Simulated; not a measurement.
# BrH₄NSeSi: single points with varied inputs

Aim: run BrH₄NSeSi under a spread of inputs, and see what each costs and gives.

Computed with an electronic-structure code, Gaussian basis. Level: the settings change from run to run.

## Step 1: The geometry

The structure was relaxed beforehand with PBE0-D4 in a triple-zeta def2 set.

SMILES `N[SiH]([SeH])Br`, 8 atoms, charge 0, spin multiplicity 1.

Atoms are counted from 1 here; the program's logs count them from 0.

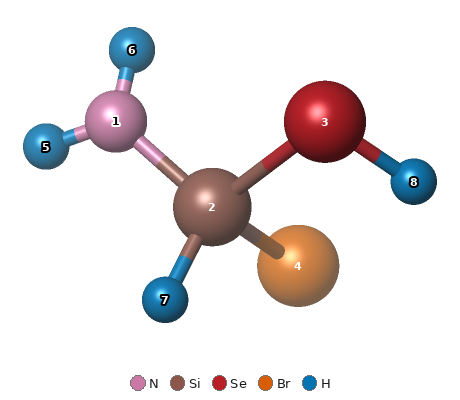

The geometry (nitrogen pink, silicon brown, selenium red, bromine orange, hydrogen blue); atoms are numbered from 1 in the order of the file.

Coordinates:

```csv
atom,x (Å),y (Å),z (Å)
N1,-0.16228,1.42333,-0.22008
Si2,-0.30848,-0.21663,0.18985
Se3,1.76114,-0.84752,0.86308
Br4,-0.97172,-1.59245,-1.44874
H5,-0.97911,2.01239,-0.25537
H6,0.55387,1.73154,-0.85831
H7,-1.35923,-0.32659,1.22219
H8,1.55802,-2.24105,0.45157
```

## Step 2: RPA/aug-pcseg-2

This run has a grid of angular degree 23, the search for lower states set to light.

in.yaml reads:

```yaml
crystal:
  periodic: [false, false, false]
  atoms:
    - {symbol: N, position_ang: [-0.162275, 1.423327, -0.220079]}
    - {symbol: Si, position_ang: [-0.308484, -0.216633, 0.189852]}
    - {symbol: Se, position_ang: [1.761140, -0.847524, 0.863084]}
    - {symbol: Br, position_ang: [-0.971716, -1.592454, -1.448743]}
    - {symbol: H, position_ang: [-0.979112, 2.012385, -0.255371]}
    - {symbol: H, position_ang: [0.553866, 1.731542, -0.858308]}
    - {symbol: H, position_ang: [-1.359235, -0.326592, 1.222195]}
    - {symbol: H, position_ang: [1.558017, -2.241052, 0.451569]}
basis:
  gaussian: {orbitals: aug-pcseg-2, final_grid: {core_spheres: 8, valence_spheres: 7, degree: 23}}
hamiltonian: {xc: {name: HF}}
correlation: {method: rpa}
scf: {lower_state_search: light}
```

Run with:

```
$ dft run in.yaml --threads 4 --pin off --events-out ev --progress --plain --max-ram 10444MiB
```

What it wrote:

```text
Functional definition: HF
  name "HF"
  cite "Fock, Z. Phys. 61, 126 (1930) doi:10.1007/BF01340294"
  parent pbe
  exchange = exact_x
  correlation = 0
1911 factors; integrals over basis functions are off by at most 7.7e-4 eV
mean field evaluation 1: about -144711.2219 eV, gradient 3.7e1 eV
mean field evaluation 2: about -144711.3849 eV, gradient 3.7e1 eV
mean field evaluation 4: about -144714.4597 eV, gradient 3.0e0 eV
mean field evaluation 8: about -144714.5072 eV, gradient 2.5e-1 eV
mean field -144714.50748034 eV, -5318.1600588863 hartree, gradient 3.3e-6 eV, S^2 0.000000; 0 other end points of the search recorded, 0 dependent functions left out
24 core orbitals not correlated: weight in the atoms' cores, before any rotation towards them, 1.000 or more for the frozen orbitals, at most 0.000 for the correlated occupied ones
reference -144714.50748034 eV, -5318.1600588863 hartree; 23, 23 occupied and 259, 259 virtual orbitals, 1911 factors
Total energy: -144739.43010872 eV, -5319.0759485859 hartree
```

Run time: 13 s. Hardware: 4 threads of Arm Neoverse V1, shared host; peak memory 1.2 GiB.

## Step 3: B2PLYP/ANO-RCC-VTZP

Options: atoms shaken by 0.15 Å, a grid of angular degree 47.

in.yaml reads:

```yaml
crystal:
  periodic: [false, false, false]
  atoms:
    - {symbol: N, position_ang: [-0.187590, 1.546527, -0.196072]}
    - {symbol: Si, position_ang: [-0.550229, -0.401489, -0.002753]}
    - {symbol: Se, position_ang: [1.606599, -0.657686, 0.751131]}
    - {symbol: Br, position_ang: [-1.218818, -1.419567, -1.402724]}
    - {symbol: H, position_ang: [-1.009029, 2.102218, -0.353798]}
    - {symbol: H, position_ang: [0.654733, 1.696087, -1.103336]}
    - {symbol: H, position_ang: [-1.173487, -0.279070, 1.447090]}
    - {symbol: H, position_ang: [1.513967, -2.372566, 0.670324]}
basis:
  gaussian: {orbitals: ANO-RCC-VTZP, final_grid: {core_spheres: 20, valence_spheres: 16, degree: 47}}
hamiltonian: {xc: {name: B2PLYP}}
```

Same command.

What it wrote:

```text
Functional definition: B2PLYP
  name "B2PLYP"
  cite "Grimme, J. Chem. Phys. 124, 034108 (2006) doi:10.1063/1.2148954"
  cite "Becke, Phys. Rev. A 38, 3098 (1988) doi:10.1103/PhysRevA.38.3098"
  cite "Lee, Yang & Parr, Phys. Rev. B 37, 785 (1988) doi:10.1103/PhysRevB.37.785"
  parameter a = 0.53
  parameter c = 0.27
  exchange = (1 - a)*b88_x + a*exact_x
  correlation = (1 - c)*lyp_c + c*(mp2_os + mp2_ss)
1316 factors; integrals over basis functions are off by at most 9.7e-4 eV
mean field evaluation 1: about -146451.8590 eV, gradient 5.0e1 eV
mean field evaluation 2: about -146452.0137 eV, gradient 5.0e1 eV
mean field evaluation 4: about -146457.4483 eV, gradient 4.5e0 eV
mean field evaluation 8: about -146457.5094 eV, gradient 3.8e-1 eV
mean field evaluation 16: about -146457.5098 eV, gradient 3.3e-4 eV
mean field -146457.50983597 eV, -5382.2142140064 hartree, gradient 3.8e-6 eV, S^2 0.000000; 0 other end points of the search recorded, 0 dependent functions left out
24 core orbitals not correlated: weight in the atoms' cores, before any rotation towards them, 1.000 or more for the frozen orbitals, at most 0.000 for the correlated occupied ones
reference -146457.51002830 eV, -5382.2142210743 hartree; 23, 23 occupied and 159, 159 virtual orbitals, 1316 factors
second order -26.66095209 eV of doubles, -0.00000000 eV of singles
Total energy: -146464.70848537 eV, -5382.4787594922 hartree
Relativity: scalar
```

Run time: 21 s. Hardware: 4 threads of Arm Neoverse V1, shared host; peak memory 0.7 GiB.

## Step 4: r2SCANh/aug-cc-pVDZ

Options: atoms shaken by 0.03 Å.

in.yaml reads:

```yaml
crystal:
  periodic: [false, false, false]
  atoms:
    - {symbol: N, position_ang: [-0.176443, 1.413370, -0.196615]}
    - {symbol: Si, position_ang: [-0.276304, -0.177933, 0.215236]}
    - {symbol: Se, position_ang: [1.765584, -0.875155, 0.841966]}
    - {symbol: Br, position_ang: [-1.046926, -1.550165, -1.444146]}
    - {symbol: H, position_ang: [-0.955764, 2.085996, -0.249250]}
    - {symbol: H, position_ang: [0.588905, 1.728032, -0.875099]}
    - {symbol: H, position_ang: [-1.348968, -0.359611, 1.237416]}
    - {symbol: H, position_ang: [1.515352, -2.284872, 0.408918]}
basis:
  gaussian: {orbitals: aug-cc-pVDZ}
hamiltonian: {xc: {name: r2SCANh}}
output: {forces: true}
```

The command is unchanged.

What it wrote:

```text
Functional definition: r2SCANh
  name "r2SCANh"
  cite "Bursch, Neugebauer, Ehlert & Grimme, J. Chem. Phys. 156, 134105 (2022) doi:10.1063/5.0086040"
  cite "Furness, Kaplan, Ning, Perdew & Sun, J. Phys. Chem. Lett. 11, 8208 (2020) doi:10.1021/acs.jpclett.0c02405"
  cite "Furness, Kaplan, Ning, Perdew & Sun, J. Phys. Chem. Lett. 11, 9248 (2020) doi:10.1021/acs.jpclett.0c03077"
  parent r2scan
  parameter a = 0.1
  parameter k0 = 0.174
  parameter k1 = 0.065
  parameter a1 = 4.9479
  exchange = (1 - a)*r2scan_x(k0 = k0, k1 = k1, a1 = a1) + a*exact_x
  correlation = r2scan_c
1645 factors; integrals over basis functions are off by at most 8.6e-4 eV
mean field evaluation 1: about -144820.5584 eV, gradient 6.0e1 eV
mean field evaluation 2: about -144802.0743 eV, gradient 9.9e1 eV
mean field evaluation 4: about -144827.7576 eV, gradient 4.7e0 eV
mean field evaluation 8: about -144827.8198 eV, gradient 6.9e-2 eV
mean field evaluation 16: about -144827.8198 eV, gradient 7.7e-5 eV
mean field -144827.81976649 eV, -5322.3242085965 hartree, gradient 7.7e-5 eV, S^2 0.000000; 0 other end points of the search recorded, 0 dependent functions left out
the calculation of the forces begins
reference -144827.81979322 eV, -5322.3242095787 hartree; 47, 47 occupied and 111, 111 virtual orbitals, 1645 factors
Total energy: -144827.81979322 eV, -5322.3242095787 hartree
Atom 0 at    -0.176443     1.413370    -0.196615 Å, force     1.468453     3.745898    -2.107291 eV/Å
Atom 1 at    -0.276304    -0.177933     0.215236 Å, force    -1.184470    -2.357891     0.440234 eV/Å
Atom 2 at     1.765584    -0.875155     0.841966 Å, force     0.388532    -0.568819    -0.052186 eV/Å
Atom 3 at    -1.046926    -1.550165    -1.444146 Å, force     0.118533    -0.009894    -0.010304 eV/Å
Atom 4 at    -0.955764     2.085996    -0.249250 Å, force     0.495333    -0.788776     0.164299 eV/Å
Atom 5 at     0.588905     1.728032    -0.875099 Å, force    -1.504951    -0.672346     1.403499 eV/Å
Atom 6 at    -1.348968    -0.359611     1.237416 Å, force     0.160779     0.117674     0.019215 eV/Å
Atom 7 at     1.515352    -2.284872     0.408918 Å, force     0.057791     0.534154     0.142533 eV/Å
Dipole moment:     0.038178     0.444269     0.034534 e Å
```

Run time: 7.5 s. Hardware: 4 threads of Arm Neoverse V1, shared host; peak memory 0.57 GiB.

Largest force 4.542 eV/Å, dipole 2.15 D.

## Step 5: wB97X/pcseg-2

Options: atoms shaken by 0.08 Å, a grid of angular degree 23.

in.yaml reads:

```yaml
crystal:
  periodic: [false, false, false]
  atoms:
    - {symbol: N, position_ang: [-0.219872, 1.372831, -0.043146]}
    - {symbol: Si, position_ang: [-0.295218, -0.196842, 0.146898]}
    - {symbol: Se, position_ang: [1.760234, -0.727698, 0.736652]}
    - {symbol: Br, position_ang: [-0.875520, -1.510102, -1.421727]}
    - {symbol: H, position_ang: [-1.059057, 1.901035, -0.296702]}
    - {symbol: H, position_ang: [0.536593, 1.760900, -0.893532]}
    - {symbol: H, position_ang: [-1.443465, -0.329817, 1.199124]}
    - {symbol: H, position_ang: [1.551666, -2.239589, 0.437450]}
basis:
  gaussian: {orbitals: pcseg-2, final_grid: {core_spheres: 8, valence_spheres: 7, degree: 23}}
hamiltonian: {xc: {name: wB97X}}
output: {forces: true}
```

The command is unchanged.

What it wrote:

```text
Functional definition: wB97X
  name "wB97X"
  cite "Chai & Head-Gordon, J. Chem. Phys. 128, 084106 (2008) doi:10.1063/1.2834918"
  cite "Becke, J. Chem. Phys. 107, 8554 (1997) doi:10.1063/1.475007"
  parameter omega = 0.3/bohr
  parameter cx = 0.157706
  parameter cx1 = 0.726479
  parameter cx2 = 1.04760
  parameter cx3 = -5.70635
  parameter cx4 = 13.2794
  parameter css1 = -4.33879
  parameter css2 = 18.2308
  parameter css3 = -31.7430
  parameter css4 = 17.2901
  parameter cos1 = 2.37031
  parameter cos2 = -11.3995
  parameter cos3 = 6.58405
  parameter cos4 = -3.78132
  # The coefficients of nought are those of the uniform gas.
  exchange = spin_sum(e_x_unif_sr(omega)*poly(b97_u_x, 1 - cx, cx1, cx2, cx3, cx4)) + cx*exact_x_sr(omega)
      + exact_x_lr(omega)
  correlation = spin_sum(e_c_pw_same_spin*poly(b97_u_same, 1, css1, css2, css3, css4))
      + integral(e_c_pw_opposite_spin*poly(b97_u_opposite, 1, cos1, cos2, cos3, cos4))
1373 factors; their error is unknown
262 factors; integrals over basis functions are off by at most 4.0e-5 eV
mean field evaluation 1: about -144830.2225 eV, gradient 5.0e1 eV
mean field evaluation 2: about -144830.1086 eV, gradient 4.9e1 eV
mean field evaluation 4: about -144834.9559 eV, gradient 1.2e0 eV
mean field evaluation 8: about -144835.3188 eV, gradient 1.0e-1 eV
mean field evaluation 16: about -144835.3188 eV, gradient 6.9e-5 eV
mean field -144835.31881225 eV, -5322.5997934451 hartree, gradient 6.9e-5 eV, S^2 0.000000; 0 other end points of the search recorded, 0 dependent functions left out
the calculation of the forces begins
reference -144835.31877566 eV, -5322.5997921004 hartree; 47, 47 occupied and 159, 159 virtual orbitals, 1373 factors
Total energy: -144835.31877566 eV, -5322.5997921004 hartree
Atom 0 at    -0.219872     1.372831    -0.043146 Å, force     2.634674     7.023224    -5.324837 eV/Å
Atom 1 at    -0.295218    -0.196842     0.146898 Å, force    -1.626844    -3.448568     3.039868 eV/Å
Atom 2 at     1.760234    -0.727698     0.736652 Å, force     0.676351    -2.017215     0.122713 eV/Å
Atom 3 at    -0.875520    -1.510102    -1.421727 Å, force    -0.616175    -1.079336    -1.579795 eV/Å
Atom 4 at    -1.059057     1.901035    -0.296702 Å, force     0.285597    -0.335989     0.601856 eV/Å
Atom 5 at     0.536593     1.760900    -0.893532 Å, force    -2.693940    -1.639017     3.563811 eV/Å
Atom 6 at    -1.443465    -0.329817     1.199124 Å, force     1.044442    -0.167073    -0.746457 eV/Å
Atom 7 at     1.551666    -2.239589     0.437450 Å, force     0.295894     1.663972     0.322840 eV/Å
Dipole moment:    -0.078838     0.297006    -0.237941 e Å
```

It took 5 s on 4 threads of Arm Neoverse V1, shared host; peak memory 0.78 GiB.

Largest force 9.199 eV/Å, dipole 1.87 D.

## Step 6: HSE06/aug-cc-pVTZ

Options: atoms shaken by 0.03 Å.

in.yaml reads:

```yaml
crystal:
  periodic: [false, false, false]
  atoms:
    - {symbol: N, position_ang: [-0.194434, 1.408446, -0.221981]}
    - {symbol: Si, position_ang: [-0.341514, -0.144118, 0.151702]}
    - {symbol: Se, position_ang: [1.773716, -0.867202, 0.807363]}
    - {symbol: Br, position_ang: [-0.971852, -1.568228, -1.462942]}
    - {symbol: H, position_ang: [-0.993065, 2.062490, -0.241707]}
    - {symbol: H, position_ang: [0.543913, 1.739302, -0.851628]}
    - {symbol: H, position_ang: [-1.386846, -0.329650, 1.241602]}
    - {symbol: H, position_ang: [1.584041, -2.205418, 0.428960]}
basis:
  gaussian: {orbitals: aug-cc-pVTZ}
hamiltonian: {xc: {name: HSE06}}
```

The command is unchanged.

What it wrote:

```text
Functional definition: HSE06
  name "HSE06"
  cite "Heyd, Scuseria & Ernzerhof, J. Chem. Phys. 118, 8207 (2003) doi:10.1063/1.1564060"
  cite "Krukau, Vydrov, Izmaylov & Scuseria, J. Chem. Phys. 125, 224106 (2006) doi:10.1063/1.2404663"
  cite "Heyd & Scuseria, J. Chem. Phys. 120, 7274 (2004) doi:10.1063/1.1668634"
  cite "Ernzerhof & Perdew, J. Chem. Phys. 109, 3313 (1998) doi:10.1063/1.476928"
  cite "Perdew, Burke & Ernzerhof, Phys. Rev. Lett. 77, 3865 (1996) doi:10.1103/PhysRevLett.77.3865"
  parent pbe
  parameter a = 0.25
  parameter omega = 0.11/bohr
  # The whole range is PBE's own exchange, as in plane waves. The composition of these papers is wPBEh.
  exchange = pbe_x - a*pbe_x_sr(omega) + a*exact_x_sr(omega)
  correlation = pbe_c
1771 factors; their error is unknown
110 factors; integrals over basis functions are off by at most 9.6e-6 eV
mean field evaluation 1: about -144806.3111 eV, gradient 6.3e1 eV
mean field evaluation 2: about -144791.7252 eV, gradient 9.5e1 eV
mean field evaluation 4: about -144813.5303 eV, gradient 5.3e0 eV
mean field evaluation 8: about -144814.1234 eV, gradient 4.3e-1 eV
mean field evaluation 16: about -144814.1235 eV, gradient 4.4e-5 eV
mean field -144814.12351936 eV, -5321.8208807982 hartree, gradient 4.4e-5 eV, S^2 0.000000; 0 other end points of the search recorded, 0 dependent functions left out
reference -144814.12358044 eV, -5321.8208830428 hartree; 47, 47 occupied and 259, 259 virtual orbitals, 1771 factors
Total energy: -144814.12358044 eV, -5321.8208830428 hartree
```

Run time: 8.5 s. Hardware: 4 threads of Arm Neoverse V1, shared host; peak memory 1 GiB.

(Part 1 of 2 ends here.)
